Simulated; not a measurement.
# Run report: Ta2Si, single-point calculation

The run: single-point calculation of Ta2Si (I4/mcm, 6 atoms in the cell). Method and program: DFT r2SCAN, scalar-relativistic, plane waves, PAW, no spin polarisation.

The structure derives from a Materials Project entry. It belongs to a series of runs on one base structure; here: the database's cell and atoms.

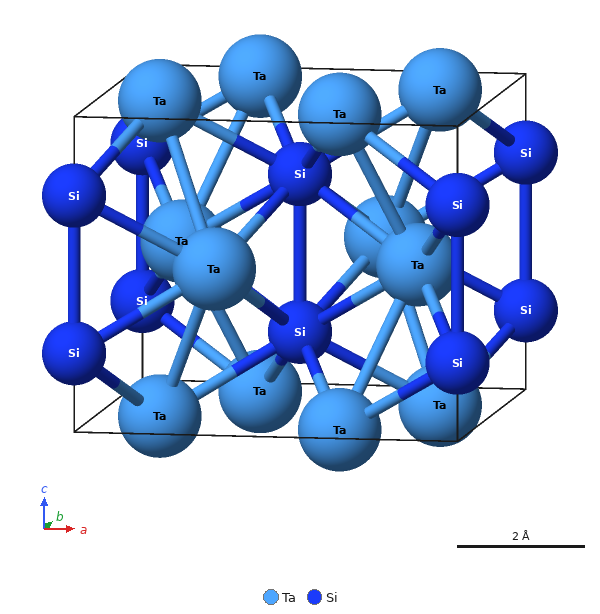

**Figure 1.** The structure as given in the input (ball-and-stick view of the cell 2 times as large as that of the calculation, set on its symmetry axes, seen slightly off an axis). Near neighbours in the crystal (not all of them lie inside the picture): Ta has 4 Si at 2.63 Å and 3 Ta at 2.86 to 2.94 Å; Si has 2 Si at 2.52 Å and 8 Ta at 2.63 Å.

### Results in brief

```json
{"quantity": "outcome", "value": "converged"}
{"quantity": "space group (tolerance 0.01 Å)", "value": "I4/mcm (140)"}
{"quantity": "electrons treated", "value": "60"}
{"quantity": "free energy", "value": "−41059.0812 eV"}
{"quantity": "Fermi energy", "value": "17.511 eV"}
{"quantity": "gap on the k-point mesh", "value": "none (metallic)"}
{"quantity": "pressure", "value": "−0.46 GPa"}
{"quantity": "largest force (length of the vector)", "value": "under 0.001 eV/Å"}
{"quantity": "hardware", "value": "1 thread of Intel Xeon (Granite Rapids), 192 GiB of memory available, shared host"}
{"quantity": "wall time", "value": "20 s"}
{"quantity": "peak memory", "value": "0.88 GiB"}
```

Spin–orbit coupling is left out, which matters for Ta.

### Input
```yaml
crystal:
  lattice:
    - [-3.0877629443, 3.0877629443, 2.5236412193]
    - [3.0877629443, -3.0877629443, 2.5236412193]
    - [3.0877629443, 3.0877629443, -2.5236412193]
  atoms:
    - { symbol: Ta, position: [0.66359321, 0.83640679, 0.5] }
    - { symbol: Ta, position: [0.83640679, 0.33640679, 0.17281358] }
    - { symbol: Ta, position: [0.33640679, 0.16359321, 0.5] }
    - { symbol: Ta, position: [0.16359321, 0.66359321, 0.82718642] }
    - { symbol: Si, position: [0.25, 0.25, 0.0] }
    - { symbol: Si, position: [0.75, 0.75, 0.0] }
basis:
  ecutwfc: 500
kpoints:
  mp_grid: { grid: [10, 10, 10] }
hamiltonian:
  xc: r2scan
scf:
  occupations: { method: gaussian, width: 0.1 }
output:
  forces: true
  stress: true
  eigenvalues: true
  populations: true
```

Launch command:
```bash
dft run input.yaml --threads 1 --pin off --max-ram 2560MiB --backend cpu --events-out ev --progress --plain --runs-dir out
```

### Log
```
Engine: dft, x86_64-unknown-linux-gnu
Pseudopotentials: kind: paw
Pseudopotential: Ta, paw, valence charge 13, recommended cutoff 500 eV (meta_gga), Ta.paw
Pseudopotential: Si, paw, valence charge 4, recommended cutoff 500 eV (meta_gga), Si.paw
Functional definition: r2SCAN
  parameter k0 = 0.174
  parameter k1 = 0.065
  parameter a1 = 4.9479
  exchange = r2scan_x(k0 = k0, k1 = k1, a1 = a1)
  correlation = r2scan_c
Crystal: 6 atoms, lattice volume = 96.244 Å³
Basis set: ecut = 500 eV, 2473 PW (Γ), exchange–correlation on 160×160×160 points (64 copies of the dense FFT grid, shifted against one another)
Bands: 36, of which v1, the nominal top of the filled ones, is band 30 counted from 1 (29 counted from 0)
Symmetry: 16 space group operations
Space group: I4/mcm (ITA 140), of the structure as read, at distance tolerance 4.6e-5 Å
k-points: 102 of 1000
Non-local potential: Ta, projectors of the file, l = 0: 3, l = 1: 2, l = 2: 2, l = 3: 1
Non-local potential: Si, projectors of the file, l = 0: 2, l = 1: 2, l = 2: 2
PAW form: soft (Blöchl's): semilocal exchange-correlation on the pseudo side does not see the compensation charge
PAW frozen core: Ta, regenerated for the run's functional (the file was generated under x = pbe(κ = 0.804, μ = 0.2195149727645171), c = pbe(β = 0.06672455060314922))
PAW frozen core: Si, regenerated for the run's functional (the file was generated under x = pbe(κ = 0.804, μ = 0.2195149727645171), c = pbe(β = 0.06672455060314922))
PAW one-centre angular grid: Ta, 590 points (default); XC on 160 Gauss nodes
PAW one-centre angular grid: Si, 302 points (default); XC on 160 Gauss nodes
Initial density: superposition of atomic densities (neutral atoms: chi_scale 0, normalization atom), corrected by the library's trained network
Initial wavefunctions: pseudopotential atomic-orbital guess
Functional: x = r2scan, c = r2scan; τ floored in thin density (d = 2e-4 eV/Å³)
SCF iter   1: F=—  HF=-41058.992182 eV  |F-HF|=—  |Δ(HF+E_count)|=         —  Δρ=5.85e-3  dr2=2.36e-2  dr2_τ=9.80e-2  ethr=1.77e-3  ⟨swp⟩=5.7  Hψ=15772  notcnv=0
preconditioner: auto → Kerker (q_TF=auto, 2.522 Å⁻¹)  [metal: Δε(μ)=0.017 eV  Ē_g=5.780 eV  σ=0.100 eV  W_gap=0.09  n_scr=18 (ndim 8)  ℏωp=20.0 eV  f_vac=0.000  D(μ)=2.99/eV (n_scr^D=16)]
SCF iter   2: F=—  HF=-41059.078765 eV  |F-HF|=—  |Δ(HF+E_count)|=   8.66e-2  Δρ=4.02e-3  dr2=9.65e-3  dr2_τ=7.53e-4  ethr=3.93e-5  ⟨swp⟩=2.0  Hψ=7020  notcnv=0
SCF iter   3: F=—  HF=-41059.081150 eV  |F-HF|=—  |Δ(HF+E_count)|=   2.38e-3  Δρ=4.58e-4  dr2=1.96e-4  dr2_τ=1.26e-4  ethr=1.61e-5  ⟨swp⟩=2.0  Hψ=5119  notcnv=0
SCF iter   4: F=—  HF=-41059.081187 eV  |F-HF|=—  |Δ(HF+E_count)|=   3.71e-5  Δρ=1.43e-4  dr2=1.57e-5  dr2_τ=9.29e-7  ethr=3.26e-7  ⟨swp⟩=2.3  Hψ=5745  notcnv=0
SCF iter   5: F=—  HF=-41059.081186 eV  |F-HF|=—  |Δ(HF+E_count)|=   7.26e-7  Δρ=2.41e-5  dr2=5.28e-7  dr2_τ=1.27e-7  ethr=2.62e-8  ⟨swp⟩=2.0  Hψ=5101  notcnv=0
SCF iter   6: F=-41059.081186 eV  HF=-41059.081186 eV  |F-HF|=1.10e-8  |Δ(HF+E_count)|=   1.08e-7  Δρ=9.29e-6  dr2=5.81e-8  dr2_τ=4.45e-9  ethr=1.67e-10  ⟨swp⟩=10.2  Hψ=17062  notcnv=0
SCF 1 converged in 6 iterations: F = -41059.081186 eV  dr2 = 5.81e-8
  greatest PAW one-centre occupation: 0.998 electrons in one spin orbital (limit 2), on the Ta atom at site 3 (counted from 0), in its partial waves of l = 0
```

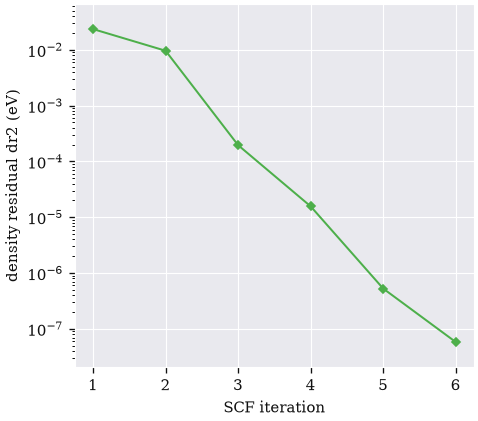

**Figure 2.** Convergence of the self-consistent field: density residual dr2 against the SCF iteration. The residual falls at every step.

```
SCF converged after 6 iterations
Free energy (F): -41059.081186 eV
Harris-Foulkes:  -41059.081186 eV  (|F-HF|=1.10e-8)
Internal energy: -41059.066252 eV  (E = F + TS)
E sigma→0 (E₀):  -41059.073719 eV
Entropy (-TS):   -0.014935 eV (-2.489 meV/atom)
Fermi energy:    17.510796 eV
--- Per-component energies (eV) ---
  E_band       = -472.677423
  E_kinetic    = 1556.797587
  E_local      = -2485.612636  (includes V_loc(G=0)·N_el)
  E_nonlocal   = 106.666406
  E_hartree    = 891.897324
  E_xc         = -926.282603
  E_vxc        = -995.311768  (∫ρ·V_xc dr)
  E_paw        = -34731.262810  (= ΣΔE_a)
  E_vpaw       = -487.622554  (= ΣTr[D̂ρ^β])
  E_aug_tail   = 0.000329  (compensation charges beyond the density's cutoff)
  E_vtau       = 48.614877  (kinetic-family band-sum trace: ∫τ·v_τ [+ j·A + Jᵃ·Aᵃ] dr)
  E_ewald      = -5468.091862
  E_core_change = -3.177987  (= ΣΔE_core)
  E_smearing   = -0.014935  (= −TS)
  E_closure    = -0.000000  (closes the sum)
  Σ components = -41059.081186   (vs F -41059.081186, Δ=0.00e0)
--- Forces (eV/Å), atoms counted from 1 ---
  atom   1  Ta     0.00016496    -0.00016496     0.00000000
  atom   2  Ta     0.00016496     0.00016496     0.00000000
  atom   3  Ta    -0.00016496     0.00016496     0.00000000
  atom   4  Ta    -0.00016496    -0.00016496     0.00000000
  atom   5  Si     0.00000000     0.00000000     0.00000000
  atom   6  Si     0.00000000     0.00000000     0.00000000
  max |Σ_I F_I| component: 7.63e-17 eV/Å
--- Stress (GPa, compression-positive) ---
       -0.567680      -0.000000       0.000000
       -0.000000      -0.567680      -0.000000
        0.000000      -0.000000      -0.231277
  P = ⅓ Tr σ = -0.4555 GPa (-4.555 kbar)
--- Band table (eV; the first three rows and the last of 102) ---
  k-point 0: bands = ["-52.1766", "-52.1344", "-52.0887", "-52.0887", "-18.2359", "-18.2359", "-18.2327", "-18.1843", "-18.1843", "-18.1444", "-18.1338", "-18.0177", "-17.8865", "-17.6307", "-17.6196", "-17.6196", "4.8024", "9.7366", "12.1566", "12.4582", "12.9465", "12.9465", "14.7680", "14.7680", "14.7984", "14.7984", "14.8538", "15.3104", "17.7287", "17.7934", "18.5178", "18.9642", "18.9642", "19.1964", "19.1964", "19.3225"]
  k-point 1: bands = ["-52.1751", "-52.1343", "-52.0903", "-52.0887", "-18.2630", "-18.2363", "-18.2081", "-18.1952", "-18.1845", "-18.1289", "-18.1262", "-18.0241", "-17.8722", "-17.6345", "-17.6337", "-17.6202", "4.8895", "9.7926", "11.9462", "11.9783", "13.1627", "13.3622", "14.6002", "14.6795", "14.7810", "14.8067", "14.9115", "15.3285", "17.4875", "17.8337", "18.4029", "18.5582", "18.8177", "19.3367", "19.6736", "19.7380"]
  k-point 2: bands = ["-52.1709", "-52.1341", "-52.0948", "-52.0887", "-18.2769", "-18.2337", "-18.2203", "-18.1959", "-18.1851", "-18.1106", "-18.0927", "-18.0398", "-17.8369", "-17.6740", "-17.6429", "-17.6220", "5.1351", "9.9498", "11.3006", "11.6059", "13.4977", "13.5612", "14.4294", "14.6711", "14.7988", "14.8520", "15.0386", "15.1162", "17.3036", "17.9331", "18.1024", "18.1913", "18.4364", "19.7567", "20.2289", "20.5189"]
  k-point 101: bands = ["-52.1283", "-52.1283", "-52.1172", "-52.1149", "-18.4057", "-18.3553", "-18.2235", "-18.1382", "-18.1382", "-18.0544", "-17.9785", "-17.9107", "-17.7596", "-17.7596", "-17.7114", "-17.7114", "6.9341", "9.9091", "10.7858", "10.7858", "11.4620", "13.6983", "13.6983", "13.9885", "15.1367", "15.9768", "16.4046", "16.4066", "16.4243", "16.4243", "17.2950", "17.8600", "18.3068", "18.3068", "20.4647", "21.1277"]
--- Löwdin populations: 6 sites ---
  site symbol       q [e]
     0     Ta     12.7630
     1     Ta     12.7630
     2     Ta     12.7630
     3     Ta     12.7630
     4     Si      4.1701
     5     Si      4.1701
  spilling = 0.010126 (of n_electrons = 60.000000)
```

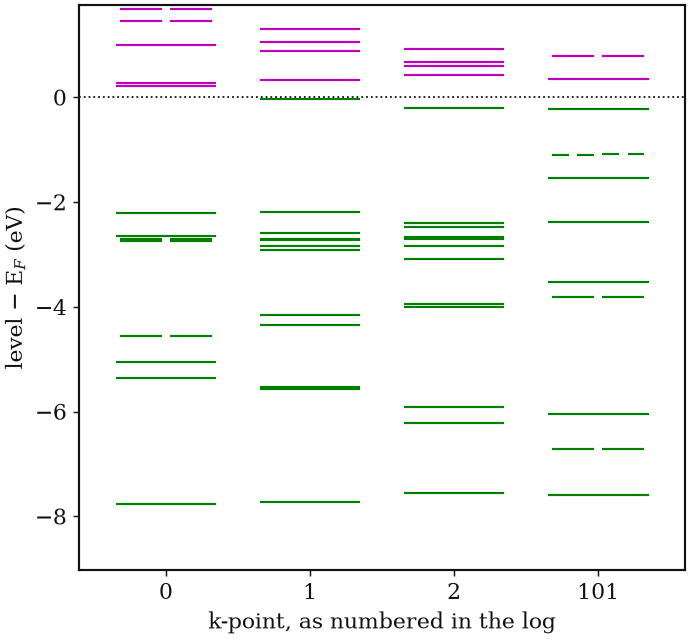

**Figure 3.** Kohn–Sham levels near the Fermi level (dotted) at the few k-points that the log prints; levels within 0.02 eV of each other stand side by side. The system is metallic on the full mesh.
